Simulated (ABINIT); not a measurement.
# AlP (F-43m): G0W0 in ABINIT against the bands in the self-energy

Wanted: the cheapest bands in the self-energy that holds the gap of AlP (F-43m).

Program: ABINIT 10.8.3. Level of theory: PBE and many-body steps on it, plane waves. Results are calculated unless marked as measured.

The database entry behind the starting cell differs from later determinations by our own check (0.1 to 0.3 % short, probably kX units), so it need not match the best structure at ambient conditions.

## (1) The starting structure

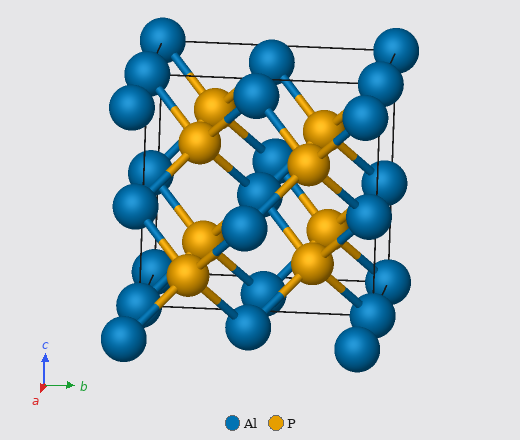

The starting structure, seen slightly off an axis (aluminium blue, phosphorus orange). 2×1×1 cells are drawn. This picture shows the conventional cell, with its axes. Bonds to atoms that aren't drawn are left out. Some periodic images of atoms are drawn too.

The cell and positions come from the Crystallography Open Database and are kept as given unless a step says otherwise.

## (2) Screening, 4×4×4 mesh, 264 bands, screening to 217.7 eV

This step: ABINIT 10.8.3; RPA screening on PBE, plane waves, norm-conserving pseudopotentials.

The RPA dielectric matrix is built and inverted for each q.

Input file run.abi:

```
acell 3*1.0 Angstrom
rprim 
  -0.000000000000 2.725500000000 2.725500000000
  2.725500000000 -0.000000000000 2.725500000000
  2.725500000000 2.725500000000 -0.000000000000
ntypat 2
znucl 13 15
natom 2
typat 1 2
xred 
  0.000000000000 0.000000000000 0.000000000000
  0.250000000000 0.250000000000 0.250000000000
pp_dirpath "pseudos"
pseudos "Al.upf, P.upf"
ecut 18
ngkpt 4 4 4
nshiftk 1
shiftk 0 0 0
kptopt 1
chksymbreak 0
istwfk *1
occopt 1
irdwfk 1
optdriver 3
nband 264
ecuteps 8
inclvkb 2
awtr 1
symchi 1
indata_prefix "in"
outdata_prefix "out"
tmpdata_prefix "tmp"
```

The run is started by

```
OMP_NUM_THREADS=1 mpirun -n 4 abinit run.abi > log
```

Log:

```text
.Version 10.8.3 of ABINIT. v10.8.2 released Aug 2026.

 Symmetries : space group F-4 3 m (#216); Bravais cF (face-center cubic)
[... echo of the input left out ...]
== DATASET  1 ==================================================================
-   mpi_nproc: 4, omp_nthreads: 1 (-1 if OMP is not activated)

--- !DatasetInfo
iteration_state: {dtset: 1, }
dimensions: {natom: 2, nkpt: 8, mband: 264, nsppol: 1, nspinor: 1, nspden: 1, mpw: 1008, }
cutoff_energies: {ecut:  18.0, pawecutdg:  -1.0, }
electrons: {nelect:   8.00000000E+00, charge:   0.00000000E+00, occopt:   1.00000000E+00, tsmear:   1.00000000E-02, }

 SCREENING: Calculation of the susceptibility and dielectric matrices

 Based on a program developped by R.W. Godby, V. Olevano, G. Onida, and L. Reining.
 Incorporated in ABINIT by V. Olevano, G.-M. Rignanese, and M. Torrent.
.Using double precision arithmetic ; gwpc =  8

[... cell and pseudopotentials left out ...]
--------------------------------------------------------------------------------

 ==== K-mesh for the wavefunctions ====
 Number of points in the irreducible wedge :     8
[... list of points left out ...]
 Together with 24 symmetry operations and time-reversal symmetry
 yields    64 points in the full Brillouin Zone.

 ==== Q-mesh for the screening function ====
 Number of points in the irreducible wedge :     8
[... list of points left out ...]
 Together with 24 symmetry operations and time-reversal symmetry
 yields    64 points in the full Brillouin Zone.

 setmesh: FFT mesh size selected  =    24x   24x   24
          total number of points  =        13824

 vcoul_init : cutoff-mode = AUXILIARY_FUNCTION
 q-points for optical limit:   1
     1)      0.000010    0.000020    0.000030

- screening: taking advantage of time-reversal symmetry
- Maximum band index for partially occupied states nbvw = 4
- Remaining bands to be divided among processors   nbcw = 260
- Number of bands treated by each node ~65

 Number of electrons calculated from density =    8.0000; Expected =    8.0000
 average of density, n =  0.029277
 r_s =    2.0128
 omega_plasma =   16.5051 [eV]

 calculating chi0 at frequencies [eV] :
  1    0.000000E+00    0.000000E+00
  2    0.000000E+00    1.650509E+01

--------------------------------------------------------------------------------
  q-point number  1        q = ( 0.000000, 0.000000, 0.000000) [r.l.u.]
--------------------------------------------------------------------------------
[... chi0 elements left out ...]
 For q-point:  0.000010 0.000020 0.000030
  dielectric constant =  10.7009
  dielectric constant without local fields =  12.1871

  Average fulfillment of the sum rule on Im[epsilon] for q-point    1 :     94.47  [%]
[... wings left out ...]
  q-point number  2        q = ( 0.250000, 0.000000, 0.000000) [r.l.u.]
--------------------------------------------------------------------------------
[... chi0 elements left out ...]
  Average fulfillment of the sum rule on Im[epsilon] for q-point    2 :     94.81  [%]

 [... 6 further q-points ...]
```

Run time: 25 s. Hardware: 4 MPI ranks of Arm Neoverse V1, shared host; peak memory 0.81 GiB.

Numbers from this step:

- ε∞ with local fields, on this mesh, along the program's q direction: 10.70
- the same without local fields: 12.19
- plasma frequency: 16.51 eV
- plane waves in the screening matrix: 307

Local fields lower ε∞ by 12 %. On a Γ-centred mesh this coarse the value itself is usually too large, while a short band sum pulls it down.

## (3) 12 bands

This step: G0W0 on PBE, plane waves, norm-conserving pseudopotentials.

Edit run.abi of step 2 so:

```diff
@@ -23,8 +23,17 @@
 irdwfk 1
-optdriver 3
-nband 264
+optdriver 4
+nband 12
+gwcalctyp 0
+ecutsigx 18
+symsigma 1
+nkptgw 2
+kptgw 
+  0.0000000000 0.0000000000 0.0000000000
+  0.5000000000 0.5000000000 0.0000000000
+bdgw 
+  2 8
+  3 6
 ecuteps 8
-inclvkb 2
-awtr 1
-symchi 1
+irdscr 1
+ppmodel 1
 indata_prefix "in"
```

Log:

```text
.Version 10.8.3 of ABINIT. v10.8.2 released Aug 2026.

 Symmetries : space group F-4 3 m (#216); Bravais cF (face-center cubic)
[... echo of the input left out ...]
== DATASET  1 ==================================================================
-   mpi_nproc: 4, omp_nthreads: 1 (-1 if OMP is not activated)

--- !DatasetInfo
iteration_state: {dtset: 1, }
dimensions: {natom: 2, nkpt: 8, mband: 12, nsppol: 1, nspinor: 1, nspden: 1, mpw: 1008, }
cutoff_energies: {ecut:  18.0, pawecutdg:  -1.0, }
electrons: {nelect:   8.00000000E+00, charge:   0.00000000E+00, occopt:   1.00000000E+00, tsmear:   1.00000000E-02, }

 SIGMA: Calculation of the GW corrections

 Based on a program developped by R.W. Godby, V. Olevano, G. Onida, and L. Reining.
 Incorporated in ABINIT by V. Olevano, G.-M. Rignanese, and M. Torrent.
.Using double precision arithmetic ; gwpc =  8

[... cell and pseudopotentials left out ...]
--------------------------------------------------------------------------------

 ==== K-mesh for the wavefunctions ====
 Number of points in the irreducible wedge :     8
[... list of points left out ...]
 Together with 24 symmetry operations and time-reversal symmetry
 yields    64 points in the full Brillouin Zone.

 ==== Q-mesh for screening function ====
 Number of points in the irreducible wedge :     8
[... list of points left out ...]
 Together with 24 symmetry operations and time-reversal symmetry
 yields    64 points in the full Brillouin Zone.

 vcoul_init : cutoff-mode = AUXILIARY_FUNCTION
 q-points for optical limit:   1
     1)      0.000010    0.000020    0.000030
 setmesh: FFT mesh size selected  =    27x   27x   27
          total number of points  =        19683

 Number of electrons calculated from density =    8.0000; Expected =    8.0000
 average of density, n =  0.029277
 r_s =    2.0128
 omega_plasma =   16.5051 [eV]

 === KS Band Gaps ===
  >>>> For spin  1
   Minimum direct gap =   3.3252 [eV], located at k-point      :   0.0000  0.0000  0.0000
   Fundamental gap    =   1.5639 [eV], Top of valence bands at :   0.0000  0.0000  0.0000
                                       Bottom of conduction at :   0.5000  0.5000  0.0000
 SIGMA fundamental parameters:
 PLASMON POLE MODEL  1
 number of plane-waves for SigmaX                  965
 number of plane-waves for SigmaC and W            307
 number of plane-waves for wavefunctions           965
 number of bands                                    12
 number of independent spin polarizations            1
 number of spinorial components                      1
 number of k-points in IBZ                           8
 number of q-points in IBZ                           8
 number of symmetry operations                      24
 number of k-points in BZ                           64
 number of q-points in BZ                           64
 number of frequencies for dSigma/dE                 9
 frequency step for dSigma/dE [eV]                0.25
 number of omega for Sigma on real axis              0
 max omega for Sigma on real axis  [eV]           0.00
 zcut for avoiding poles [eV]                     0.10

 EPSILON^-1 parameters (SCR file):
 dimension of the eps^-1 matrix on file            307
 dimension of the eps^-1 matrix used               307
 number of plane-waves for wavefunctions           965
 number of bands                                   264
 number of q-points in IBZ                           8
 number of frequencies                               2
 number of real frequencies                          1
 number of imag frequencies                          1

 matrix elements of self-energy operator (all in [eV])

 Perturbative Calculation

--- !SelfEnergy_ee
iteration_state: {dtset: 1, }
kpoint     : [   0.000,    0.000,    0.000, ]
spin       : 1
KS_gap     :    3.325
QP_gap     :    4.231
Delta_QP_KS:    0.906
data: !SigmaeeData |
     Band     E0 <VxcDFT>   SigX SigC(E0)      Z dSigC/dE  Sig(E)    E-E0       E
        2   3.875 -11.917 -14.194   2.638   0.781  -0.281 -11.635   0.282   4.157
        3   3.875 -11.917 -14.194   2.638   0.781  -0.281 -11.635   0.282   4.157
        4   3.875 -11.917 -14.194   2.638   0.781  -0.281 -11.635   0.282   4.157
        5   7.200 -10.063  -5.461  -3.110   0.796  -0.256  -8.875   1.188   8.388
        6   8.440  -9.549  -4.917  -3.034   0.796  -0.256  -8.276   1.273   9.712
        7   8.440  -9.549  -4.917  -3.034   0.796  -0.256  -8.276   1.273   9.712
        8   8.440  -9.549  -4.917  -3.034   0.796  -0.256  -8.276   1.273   9.712

--- !SelfEnergy_ee
iteration_state: {dtset: 1, }
kpoint     : [   0.500,    0.500,    0.000, ]
spin       : 1
KS_gap     :    3.679
QP_gap     :    4.540
Delta_QP_KS:    0.860
data: !SigmaeeData |
     Band     E0 <VxcDFT>   SigX SigC(E0)      Z dSigC/dE  Sig(E)    E-E0       E
        3   1.760 -10.976 -14.079   3.056   0.767  -0.304 -11.012  -0.036   1.723
        4   1.760 -10.976 -14.079   3.056   0.767  -0.304 -11.012  -0.036   1.723
        5   5.439  -8.285  -4.492  -2.774   0.809  -0.237  -7.461   0.824   6.263
        6   6.343  -9.002  -4.950  -2.699   0.807  -0.239  -7.910   1.092   7.435

== END DATASET(S) ==============================================================
================================================================================

 -outvars: echo values of variables after computation  --------
           etotal      0.0000000000E+00
            nband          12
             nkpt           8
          spgroup         216
 [... the other variables as echoed above ...]

 Calculation completed.
```

It took 3.6 s on 4 MPI ranks; peak memory 0.47 GiB; 14 s of CPU time.

This step gave:

- G0W0 gap on the points computed: 2.106 eV
- starting gap on the mesh: 1.564 eV
- k of the valence top: 0, 0, 0
- k of the conduction bottom: 0.5, 0.5, 0
- Z at the valence top: 0.781
- Z at the conduction bottom: 0.809
- least direct G0W0 gap on the computed points: 4.231 eV

## (4) 27 bands

Edit run.abi of step 3 so:

```diff
@@ -24,3 +24,3 @@
 optdriver 4
-nband 12
+nband 27
 gwcalctyp 0
```

Log:

```text
.Version 10.8.3 of ABINIT. v10.8.2 released Aug 2026.

 Symmetries : space group F-4 3 m (#216); Bravais cF (face-center cubic)
[... echo of the input left out ...]
== DATASET  1 ==================================================================
-   mpi_nproc: 4, omp_nthreads: 1 (-1 if OMP is not activated)

--- !DatasetInfo
iteration_state: {dtset: 1, }
dimensions: {natom: 2, nkpt: 8, mband: 27, nsppol: 1, nspinor: 1, nspden: 1, mpw: 1008, }
cutoff_energies: {ecut:  18.0, pawecutdg:  -1.0, }
electrons: {nelect:   8.00000000E+00, charge:   0.00000000E+00, occopt:   1.00000000E+00, tsmear:   1.00000000E-02, }

 SIGMA: Calculation of the GW corrections

 Based on a program developped by R.W. Godby, V. Olevano, G. Onida, and L. Reining.
 Incorporated in ABINIT by V. Olevano, G.-M. Rignanese, and M. Torrent.
.Using double precision arithmetic ; gwpc =  8

[... cell and pseudopotentials left out ...]
--------------------------------------------------------------------------------

 ==== K-mesh for the wavefunctions ====
 Number of points in the irreducible wedge :     8
[... list of points left out ...]
 Together with 24 symmetry operations and time-reversal symmetry
 yields    64 points in the full Brillouin Zone.

 ==== Q-mesh for screening function ====
 Number of points in the irreducible wedge :     8
[... list of points left out ...]
 Together with 24 symmetry operations and time-reversal symmetry
 yields    64 points in the full Brillouin Zone.

 vcoul_init : cutoff-mode = AUXILIARY_FUNCTION
 q-points for optical limit:   1
     1)      0.000010    0.000020    0.000030
 setmesh: FFT mesh size selected  =    27x   27x   27
          total number of points  =        19683

 Number of electrons calculated from density =    8.0000; Expected =    8.0000
[...]
number of omega for Sigma on real axis              0
 max omega for Sigma on real axis  [eV]           0.00
 zcut for avoiding poles [eV]                     0.10

 EPSILON^-1 parameters (SCR file):
 dimension of the eps^-1 matrix on file            307
 dimension of the eps^-1 matrix used               307
 number of plane-waves for wavefunctions           965
 number of bands                                   264
 number of q-points in IBZ                           8
 number of frequencies                               2
 number of real frequencies                          1
 number of imag frequencies                          1

 matrix elements of self-energy operator (all in [eV])

 Perturbative Calculation

--- !SelfEnergy_ee
iteration_state: {dtset: 1, }
kpoint     : [   0.000,    0.000,    0.000, ]
spin       : 1
KS_gap     :    3.325
QP_gap     :    4.180
Delta_QP_KS:    0.855
data: !SigmaeeData |
     Band     E0 <VxcDFT>   SigX SigC(E0)      Z dSigC/dE  Sig(E)    E-E0       E
        2   3.875 -11.917 -14.194   1.842   0.770  -0.299 -12.251  -0.335   3.540
        3   3.875 -11.917 -14.194   1.842   0.770  -0.299 -12.251  -0.335   3.540
        4   3.875 -11.917 -14.194   1.842   0.770  -0.299 -12.251  -0.335   3.540
[...]
--- !SelfEnergy_ee
iteration_state: {dtset: 1, }
kpoint     : [   0.500,    0.500,    0.000, ]
spin       : 1
KS_gap     :    3.679
QP_gap     :    4.507
Delta_QP_KS:    0.827
data: !SigmaeeData |
     Band     E0 <VxcDFT>   SigX SigC(E0)      Z dSigC/dE  Sig(E)    E-E0       E
[...]
5   5.439  -8.285  -4.492  -3.410   0.798  -0.254  -7.979   0.306   5.745
        6   6.343  -9.002  -4.950  -3.444   0.794  -0.260  -8.519   0.483   6.826

== END DATASET(S) ==============================================================
================================================================================

 -outvars: echo values of variables after computation  --------
           etotal      0.0000000000E+00
            nband          27
             nkpt           8
          spgroup         216
 [... the other variables as echoed above ...]

 Calculation completed.
```

Run time: 5.5 s. Hardware: 4 MPI ranks; peak memory 0.48 GiB; 22 s of CPU time.

Numbers from this step:

- G0W0 gap on the points computed: 2.205 eV
- starting gap on the mesh: 1.564 eV
- k of the valence top: 0, 0, 0
- k of the conduction bottom: 0.5, 0.5, 0
- Z at the valence top: 0.77
- Z at the conduction bottom: 0.798
- least direct G0W0 gap on the computed points: 4.18 eV

(Continued in part 2 of 2.)

[Paths, hosts, dates, memory and timing lines, banners, echoed tables and standing remarks are left out of the program output.]

[Logs are printed without paths, hosts, clocks, repeated set-up lines and the standing remarks that a program may print on its own settings, such as how far it seeks lower states.]

[Runs of the session that timed out or met a known fault of the program may be left out.]

[Hosts, paths, dates, database ids (printed as entryN), source tags and the programs' standing remarks are cut or masked in the printed files.]

[G0W0 gaps are taken among the corrected bands and points alone; a level outside them can change the order at an edge.]

[Where the unnamed code stands beside ABINIT at settings called matched, ABINIT's density can come from a denser mesh and the files from another edition; pairs whose starting gaps differed by over 0.03 eV were left out, so agreement reads better than it is.]
